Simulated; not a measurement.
# CaO: density of states around the gap, and what it means for S

Lime (CaO), cubic, space group Fm3̄m (No. 225), a = 4.813 Å. Bands from Quantum ESPRESSO (LDA, 20 × 20 × 20 k-points) were interpolated to a fine mesh. The curves assume rigid bands and one relaxation time τ for all carriers.

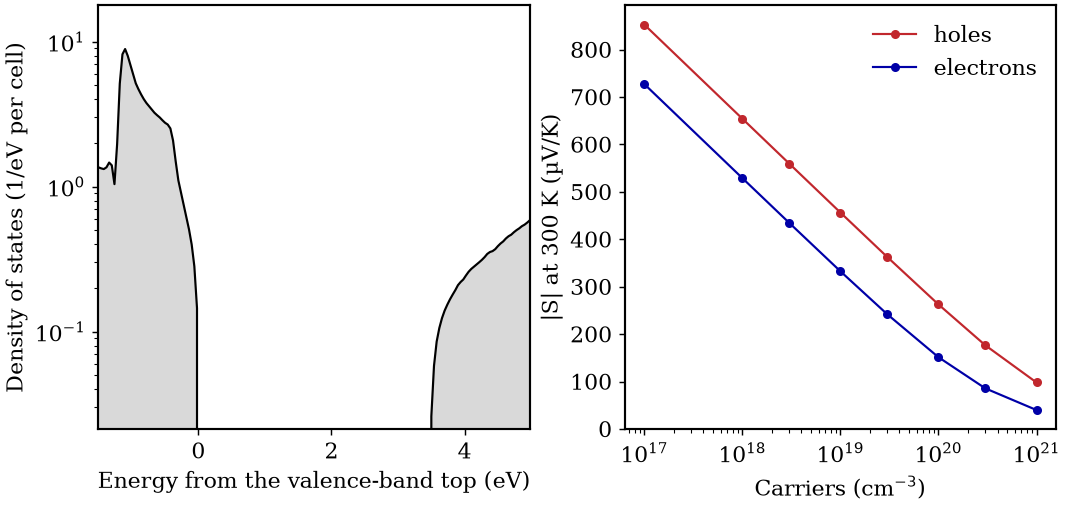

The computed gap is 3.49 eV; gaps from LDA are as a rule too small. Within 0.3 eV of the edges of the gap the cell has 0.17 states below and 0.033 above, both spins counted. Where an edge holds more states, the same number of carriers leaves the Fermi level further out of the band, so |S| is larger for holes: 262 against 151 µV/K for electrons at 10²⁰ cm⁻³.

Measured cost of this study's runs, whether or not they are used above (Quantum ESPRESSO's pw.x, LDA, CaO, 2 atoms, cutoff 84 Ry), all on 4 MPI ranks of Arm Neoverse V1, shared host:

| run | k-mesh | dense mesh | wall time |
| --- | --- | --- | --- |
| SCF | 8×8×8 | – | 8.3 s |
| states at fixed density | 20×20×20 | 20×20×20 | 29 s |
| bands at fixed density | – | – | 20 s |

Each time is that of one step. Some steps read the files of earlier runs, which need not all be listed here.

[This study's Quantum ESPRESSO runs used version 7.5.]
